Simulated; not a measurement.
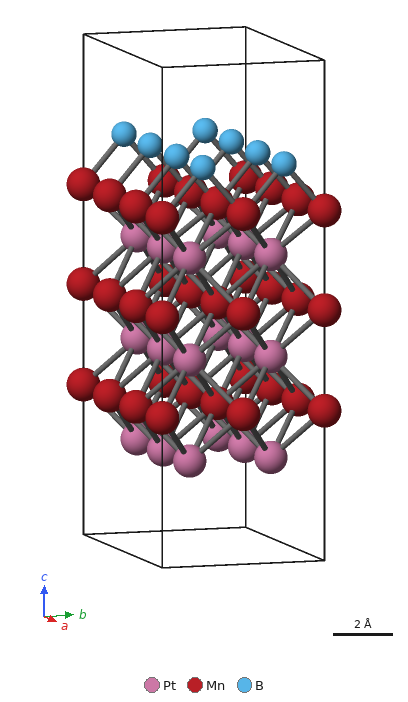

Fig. 1: The input geometry (ball-and-stick view of the 3 × 2 repeat of the cell, with the vacuum cut short, seen slightly off an axis). An atom can appear more than once, as a periodic image.

## Geometry relaxation of Mn$_{3}$Pt$_{3}$B (part 1 of 3)

The run: geometry relaxation of Mn$_{3}$Pt$_{3}$B (slab, 7 atoms in the cell). Method and program: DFT PBE, scalar-relativistic, plane waves, PAW, spin-polarised.

The structure derives from an entry of the Crystallography Open Database. The input holds or restrains some coordinates. Forces given for the steps count only the free coordinates. It belongs to a series of runs on one base structure; here: B put at a bridge Mn-Mn site. Figures and captions count atoms from 1; the log counts them from 0 in places.

### Input file
```yaml
crystal:
  lattice:
    - [2.9361407942, 0.0, 0.0]
    - [0.0, 2.9361407942, 0.0]
    - [0.0, 0.0, 27.7736677309]
  atoms:
    - { symbol: Pt, position: [0.5, 0.5, 0.3060452829], spin: 0.34 }
    - { symbol: Mn, position: [0.0, 0.0, 0.3692250388], spin: 4.23 }
    - { symbol: Pt, position: [0.5, 0.5, 0.4324047946], spin: 0.44 }
    - { symbol: Mn, position: [0.0, 0.0, 0.4951403995], spin: 4.25 }
    - { symbol: Pt, position: [0.5, 0.5, 0.5601482307], spin: 0.5 }
    - { symbol: Mn, position: [0.0, 0.0, 0.6198777097], spin: 4.44 }
    - { symbol: B, position: [0.0, 0.5, 0.6803666597], spin: 1.0 }
basis:
  ecutwfc: 420
kpoints:
  mp_grid: { grid: [10, 10, 1] }
hamiltonian:
  xc: pbe
scf:
  occupations: { method: gaussian, width: 0.1 }
output:
  forces: true
  eigenvalues: true
  populations: true
  write_density: true
  write_potential: true
  elf: true
  volumetric_format: npy
magnetization:
  spin_polarized: true
relax:
  adjacent_minimum: "off"
  f_tol: 0.03
  max_steps: 70
  constraints: [{ sites: [0, 1, 2] }]
efield:
  axis: 3
  dipole_correction: true
  ramp_width: 0.04
```

Run on 2 threads of Intel Xeon (Granite Rapids), 32 GiB of memory available, shared host.

Launched with:
```bash
dft run input.yaml --threads 2 --pin off --max-ram 5120MiB --backend cpu --events-out ev --progress --plain --runs-dir out
```

### What the program printed
```
Engine: dft, x86_64-unknown-linux-gnu
Pseudopotentials: kind: paw
Pseudopotential: Pt, paw, valence charge 18, recommended cutoff 420 eV (normal), Pt.paw
Pseudopotential: Mn, paw, valence charge 15, recommended cutoff 420 eV (normal), Mn.paw
Pseudopotential: B, paw, valence charge 3, recommended cutoff 420 eV (normal), B.paw
Functional definition: PBE
  parameter kappa = 0.804
  parameter beta = 0.06672455060314922
  exchange = pbe_x(kappa = kappa, mu = beta*pi^2/3)
  correlation = pbe_c(beta = beta)
Crystal: 7 atoms, lattice volume = 239.435 Å³
Basis set: ecut = 420 eV, 4601 PW (Γ), exchange–correlation on 40×40×384 points (8 copies of the dense FFT grid, shifted against one another)
Bands: 71, of which v1, the nominal top of the filled ones, is band 51 counted from 1 (50 counted from 0)
Symmetry: 4 space group operations
k-points: 36 of 100
Non-local potential: Pt, projectors of the file, l = 0: 3, l = 1: 2, l = 2: 2, l = 3: 1
Non-local potential: Mn, projectors of the file, l = 0: 3, l = 1: 2, l = 2: 3, l = 3: 1
Non-local potential: B, projectors of the file, l = 0: 2, l = 1: 2, l = 2: 1
PAW form: soft (Blöchl's): semilocal exchange-correlation on the pseudo side does not see the compensation charge
PAW one-centre angular grid: Pt, 590 points (default); XC on 64 Gauss nodes
PAW one-centre angular grid: Mn, 590 points (default); XC on 64 Gauss nodes
PAW one-centre angular grid: B, 110 points (default); XC on 64 Gauss nodes
Initial density: superposition of atomic densities (neutral atoms: chi_scale 0, normalization atom)
Starting moments: Σ|m| = 15.2 μB on 7 of 7 sites
Initial wavefunctions: pseudopotential atomic-orbital guess
Functional: x = pbe(κ = 0.804, μ = 0.2195149727645171), c = pbe(β = 0.06672455060314922)
SCF iter   1: F=—  HF=-49417.514130 eV  |F-HF|=—  |Δ(HF+E_count)|=         —  Δρ=2.73e-2 (↑2.30e-2 ↓2.73e-2)  dr2=6.94e0  dr2_m=4.34e-1  M=13.073 μB ∫|m|=13.185 μB  β_m=1.00  ethr=3.10e-3  p=0.000 e·Å  D=1.93e-7 V/Å  ΔV_dip=-0.00 eV  dr2_dipole=1.37e-1  V_vac-E_F(+/−)=6.14/6.14 eV  ⟨swp⟩=8.8  Hψ=23232  notcnv=0  defer=72
Mixer restart at iter 1: flushing history
efield: sawtooth ramp at fractional position 0.9732 (placed from the atoms, in the widest stretch of the axis that holds none; the zero of the levels goes with the place), width 0.0400; the density the first Hamiltonian is built on has a dipole p = 0.000 e·Å; the dipole correction subtracts the counter field D = 1.93e-7 V/Å, which shifts the + side's vacuum level by -0.00 eV against the − side's; the planar-averaged density in the ramp window peaks in size at 5.9e-7 e/Å³
preconditioner: auto → LDOS  [metal: Δε(μ)=0.020 eV  Ē_g=7.545 eV  σ=0.100 eV  W_gap=0.11  n_scr=56 (ndim 8)  ℏωp=17.6 eV  f_vac=0.518  D(μ)=4.47/eV (n_scr^D=16)]
spin=Collinear: LDOS preconditioning applied to the charge; magnetization (m = ρ↑ − ρ↓) channel mixes plain (no charge-response kernel on spin).
SCF iter   2: F=—  HF=-49417.560333 eV  |F-HF|=—  |Δ(HF+E_count)|=   4.62e-2  Δρ=1.18e-2 (↑1.07e-2 ↓1.18e-2)  dr2=1.68e0  dr2_m=2.34e-2  M=12.734 μB ∫|m|=13.242 μB  β_m=0.39  ethr=3.10e-3  p=-0.010 e·Å  D=-7.82e-3 V/Å  ΔV_dip=0.22 eV  dr2_dipole=4.06e-2  V_vac-E_F(+/−)=5.89/5.68 eV  ⟨swp⟩=2.0  Hψ=8413  notcnv=0  defer=567
density mixer auto → msr1: a metal under ldos (density of states about μ 1.43 of a free-electron gas's, 56 screened modes)
SCF iter   3: F=—  HF=-49418.285980 eV  |F-HF|=—  |Δ(HF+E_count)|=   7.26e-1  Δρ=5.39e-3 (↑5.39e-3 ↓4.47e-3)  dr2=1.54e-1  dr2_m=1.74e-2  M=12.564 μB ∫|m|=13.277 μB  β_m=0.49  ethr=1.64e-3  p=-0.008 e·Å  D=-5.96e-3 V/Å  ΔV_dip=0.17 eV  dr2_dipole=3.79e-3  V_vac-E_F(+/−)=5.55/5.39 eV  ⟨swp⟩=2.1  Hψ=8198  notcnv=0  defer=564
SCF iter   4: F=—  HF=-49418.665555 eV  |F-HF|=—  |Δ(HF+E_count)|=         —  Δρ=5.46e-3 (↑5.46e-3 ↓4.82e-3)  dr2=3.74e-2  dr2_m=5.05e-2  M=12.427 μB ∫|m|=13.080 μB  β_m=0.49  ethr=1.51e-4  p=-0.007 e·Å  D=-5.48e-3 V/Å  ΔV_dip=0.15 eV  dr2_dipole=1.87e-3  V_vac-E_F(+/−)=5.42/5.27 eV  ⟨swp⟩=2.3  Hψ=8635  notcnv=0  defer=538
SCF iter   5: F=—  HF=-49418.703238 eV  |F-HF|=—  |Δ(HF+E_count)|=   3.77e-2  Δρ=2.91e-3 (↑2.91e-3 ↓2.84e-3)  dr2=6.85e-3  dr2_m=1.64e-2  M=12.455 μB ∫|m|=13.082 μB  β_m=0.75  ethr=3.67e-5  p=-0.005 e·Å  D=-3.76e-3 V/Å  ΔV_dip=0.10 eV  dr2_dipole=6.33e-4  V_vac-E_F(+/−)=5.36/5.25 eV  ⟨swp⟩=2.0  Hψ=7879  notcnv=0  defer=535
SCF iter   6: F=—  HF=-49418.725177 eV  |F-HF|=—  |Δ(HF+E_count)|=   2.19e-2  Δρ=1.83e-3 (↑1.83e-3 ↓8.54e-4)  dr2=8.56e-3  dr2_m=3.17e-3  M=12.492 μB ∫|m|=13.068 μB  β_m=0.64  ethr=6.72e-6  p=-0.007 e·Å  D=-5.17e-3 V/Å  ΔV_dip=0.14 eV  dr2_dipole=1.32e-4  V_vac-E_F(+/−)=5.34/5.19 eV  ⟨swp⟩=2.6  Hψ=10113  notcnv=0  defer=532
SCF iter   7: F=—  HF=-49418.723704 eV  |F-HF|=—  |Δ(HF+E_count)|=   1.47e-3  Δρ=4.12e-4 (↑3.84e-4 ↓4.12e-4)  dr2=1.74e-4  dr2_m=3.24e-4  M=12.507 μB ∫|m|=13.071 μB  β_m=0.82  ethr=6.72e-6  p=-0.006 e·Å  D=-4.24e-3 V/Å  ΔV_dip=0.12 eV  dr2_dipole=3.75e-5  V_vac-E_F(+/−)=5.33/5.21 eV  ⟨swp⟩=2.0  Hψ=8175  notcnv=0  defer=536
SCF iter   8: F=—  HF=-49418.723997 eV  |F-HF|=—  |Δ(HF+E_count)|=   2.94e-4  Δρ=1.84e-4 (↑1.84e-4 ↓1.19e-4)  dr2=1.06e-4  dr2_m=3.18e-5  M=12.515 μB ∫|m|=13.069 μB  β_m=0.84  ethr=1.70e-7  p=-0.005 e·Å  D=-4.00e-3 V/Å  ΔV_dip=0.11 eV  dr2_dipole=1.00e-5  V_vac-E_F(+/−)=5.33/5.22 eV  ⟨swp⟩=3.0  Hψ=9801  notcnv=0  defer=536
SCF iter   9: F=—  HF=-49418.724032 eV  |F-HF|=—  |Δ(HF+E_count)|=   3.47e-5  Δρ=7.31e-5 (↑7.31e-5 ↓6.03e-5)  dr2=1.82e-5  dr2_m=8.02e-6  M=12.517 μB ∫|m|=13.072 μB  β_m=0.85  ethr=1.04e-7  p=-0.005 e·Å  D=-4.05e-3 V/Å  ΔV_dip=0.11 eV  dr2_dipole=5.71e-9  V_vac-E_F(+/−)=5.33/5.21 eV  ⟨swp⟩=2.1  Hψ=8318  notcnv=0  defer=536
SCF iter  10: F=-49418.724046 eV  HF=-49418.724050 eV  |F-HF|=4.25e-6  |Δ(HF+E_count)|=   1.78e-5  Δρ=4.04e-5 (↑4.04e-5 ↓3.21e-5)  dr2=7.38e-6  dr2_m=1.49e-6  M=12.518 μB ∫|m|=13.073 μB  ethr=1.78e-8  p=-0.005 e·Å  D=-3.95e-3 V/Å  ΔV_dip=0.11 eV  dr2_dipole=4.19e-7  V_vac-E_F(+/−)=5.32/5.21 eV  ⟨swp⟩=20.7  Hψ=51396  notcnv=0
SCF 1 converged in 10 iterations: F = -49418.724046 eV  dr2 = 7.38e-6
  greatest PAW one-centre occupation: 1.002 electrons in one spin orbital (limit 2), on the Mn atom at site 3 (counted from 0), in its partial waves of l = 1
relax step   1: F+E_penalty+E_count = -49418.72404573 eV  Δ(F+E_penalty+E_count) = +0.000e0 eV  max|allowed force component| = 2.005e0 eV/Å  Δτ_max = 0.0000 Å  (10 SCF iters, dr2 threshold 2.25e-5 eV, accepted)
Initial density: handed on by an earlier stage of this run
Starting moments: Σ|m| = 15.2 μB on 7 of 7 sites; this step starts from the density that it was given
Initial wavefunctions: those handed on with the density
iter 1 solved again at ethr=6.04e-5 eV; its pass at ethr=3.10e-3 eV (dr2=6.16e-2 eV) is discarded
SCF iter   1: F=—  HF=-49418.964002 eV  |F-HF|=—  |Δ(HF+E_count)|=         —  Δρ=5.45e-3 (↑5.45e-3 ↓4.66e-3)  dr2=6.34e-2  dr2_m=4.66e-2  M=12.264 μB ∫|m|=12.783 μB  β_m=1.00  ethr=6.04e-5  p=-0.005 e·Å  D=-3.95e-3 V/Å  ΔV_dip=0.11 eV  dr2_dipole=3.43e-3  V_vac-E_F(+/−)=5.33/5.22 eV  ⟨swp⟩=2.0  Hψ=18367  notcnv=0  defer=533
efield: sawtooth ramp at fractional position 0.9732 (handed on by an earlier solve), width 0.0400; the density the first Hamiltonian is built on has a dipole p = -0.005 e·Å; the dipole correction subtracts the counter field D = -3.95e-3 V/Å, which shifts the + side's vacuum level by +0.11 eV against the − side's; the planar-averaged density in the ramp window peaks in size at 4.3e-7 e/Å³
preconditioner: auto → LDOS  [metal: Δε(μ)=0.007 eV  Ē_g=7.265 eV  σ=0.100 eV  W_gap=0.04  n_scr=56 (ndim 8)  ℏωp=17.6 eV  f_vac=0.524  D(μ)=4.23/eV (n_scr^D=14)]
spin=Collinear: LDOS preconditioning applied to the charge; magnetization (m = ρ↑ − ρ↓) channel mixes plain (no charge-response kernel on spin).
SCF iter   2: F=—  HF=-49418.976592 eV  |F-HF|=—  |Δ(HF+E_count)|=   1.26e-2  Δρ=1.35e-3 (↑1.08e-3 ↓1.35e-3)  dr2=2.96e-2  dr2_m=3.41e-4  M=12.238 μB ∫|m|=12.766 μB  β_m=0.34  ethr=6.04e-5  p=-0.002 e·Å  D=-1.39e-3 V/Å  ΔV_dip=0.04 eV  dr2_dipole=7.75e-3  V_vac-E_F(+/−)=5.25/5.21 eV  ⟨swp⟩=2.0  Hψ=7760  notcnv=0  defer=539
density mixer auto → msr1: a metal under ldos (density of states about μ 1.54 of a free-electron gas's, 56 screened modes)
SCF iter   3: F=—  HF=-49418.980666 eV  |F-HF|=—  |Δ(HF+E_count)|=   4.07e-3  Δρ=9.54e-4 (↑8.68e-4 ↓9.54e-4)  dr2=1.40e-2  dr2_m=8.91e-4  M=12.245 μB ∫|m|=12.773 μB  β_m=0.57  ethr=2.90e-5  p=0.001 e·Å  D=1.06e-3 V/Å  ΔV_dip=-0.03 eV  dr2_dipole=5.56e-3  V_vac-E_F(+/−)=5.18/5.21 eV  ⟨swp⟩=1.9  Hψ=5832  notcnv=0  defer=539
SCF iter   4: F=—  HF=-49418.985812 eV  |F-HF|=—  |Δ(HF+E_count)|=   5.15e-3  Δρ=3.43e-4 (↑2.52e-4 ↓3.43e-4)  dr2=1.25e-3  dr2_m=7.40e-5  M=12.259 μB ∫|m|=12.783 μB  β_m=0.65  ethr=1.37e-5  p=0.004 e·Å  D=2.81e-3 V/Å  ΔV_dip=-0.08 eV  dr2_dipole=4.26e-4  V_vac-E_F(+/−)=5.13/5.21 eV  ⟨swp⟩=1.6  Hψ=5648  notcnv=0  defer=537
SCF iter   5: F=—  HF=-49418.986383 eV  |F-HF|=—  |Δ(HF+E_count)|=   5.72e-4  Δρ=1.26e-4 (↑1.26e-4 ↓1.16e-4)  dr2=1.94e-5  dr2_m=2.78e-5  M=12.267 μB ∫|m|=12.790 μB  β_m=0.81  ethr=1.22e-6  p=0.005 e·Å  D=3.54e-3 V/Å  ΔV_dip=-0.10 eV  dr2_dipole=6.31e-6  V_vac-E_F(+/−)=5.12/5.21 eV  ⟨swp⟩=2.0  Hψ=8116  notcnv=0  defer=537
SCF iter   6: F=-49418.986472 eV  HF=-49418.986473 eV  |F-HF|=5.15e-7  |Δ(HF+E_count)|=   8.96e-5  Δρ=8.87e-5 (↑8.87e-5 ↓7.07e-5)  dr2=2.10e-5  dr2_m=9.40e-6  M=12.269 μB ∫|m|=12.793 μB  ethr=1.90e-8  p=0.005 e·Å  D=3.40e-3 V/Å  ΔV_dip=-0.09 eV  dr2_dipole=1.16e-6  V_vac-E_F(+/−)=5.12/5.21 eV  ⟨swp⟩=19.1  Hψ=50850  notcnv=0
SCF 2 converged in 6 iterations: F = -49418.986472 eV  dr2 = 2.10e-5
[... from here on the iterations of each SCF are left out, up to the last one ...]
relax step   2: F+E_penalty+E_count = -49418.98647240 eV  Δ(F+E_penalty+E_count) = -2.624e-1 eV  max|allowed force component| = 1.144e0 eV/Å  Δτ_max = 0.1442 Å  (6 SCF iters, dr2 threshold 1.00e-4 eV, accepted)
efield: sawtooth ramp at fractional position 0.9732 (handed on by an earlier solve), width 0.0400; the density the first Hamiltonian is built on has a dipole p = 0.005 e·Å; the dipole correction subtracts the counter field D = 3.40e-3 V/Å, which shifts the + side's vacuum level by -0.09 eV against the − side's; the planar-averaged density in the ramp window peaks in size at 3.7e-7 e/Å³
preconditioner: auto → LDOS  [metal: Δε(μ)=0.004 eV  Ē_g=7.330 eV  σ=0.100 eV  W_gap=0.02  n_scr=56 (ndim 8)  ℏωp=17.6 eV  f_vac=0.531  D(μ)=4.75/eV (n_scr^D=16)]
spin=Collinear: LDOS preconditioning applied to the charge; magnetization (m = ρ↑ − ρ↓) channel mixes plain (no charge-response kernel on spin).
density mixer auto → msr1: a metal under ldos (density of states about μ 1.59 of a free-electron gas's, 56 screened modes)
SCF 3 converged in 7 iterations: F = -49419.255301 eV  dr2 = 3.45e-5
relax step   3: F+E_penalty+E_count = -49419.25530070 eV  Δ(F+E_penalty+E_count) = -2.688e-1 eV  max|allowed force component| = 7.710e-1 eV/Å  Δτ_max = 0.1971 Å  (7 SCF iters, dr2 threshold 8.17e-5 eV, accepted)
efield: sawtooth ramp at fractional position 0.9732 (handed on by an earlier solve), width 0.0400; the density the first Hamiltonian is built on has a dipole p = 0.020 e·Å; the dipole correction subtracts the counter field D = 1.48e-2 V/Å, which shifts the + side's vacuum level by -0.41 eV against the − side's; the planar-averaged density in the ramp window peaks in size at 1.8e-7 e/Å³
preconditioner: auto → LDOS  [metal: Δε(μ)=0.012 eV  Ē_g=7.420 eV  σ=0.100 eV  W_gap=0.07  n_scr=56 (ndim 8)  ℏωp=17.6 eV  f_vac=0.538  D(μ)=3.67/eV (n_scr^D=14)]
spin=Collinear: LDOS preconditioning applied to the charge; magnetization (m = ρ↑ − ρ↓) channel mixes plain (no charge-response kernel on spin).
density mixer auto → msr1: a metal under ldos (density of states about μ 1.52 of a free-electron gas's, 56 screened modes)
SCF 4 converged in 7 iterations: F = -49419.119403 eV  dr2 = 5.24e-5
```

Time and hardware: the PBE relaxation behind this (7 atoms in its input) needed 3.4 min on 2 threads of Intel Xeon 6975P-C (Granite Rapids). The machine was shared, so the time is rough. The program was a development build.
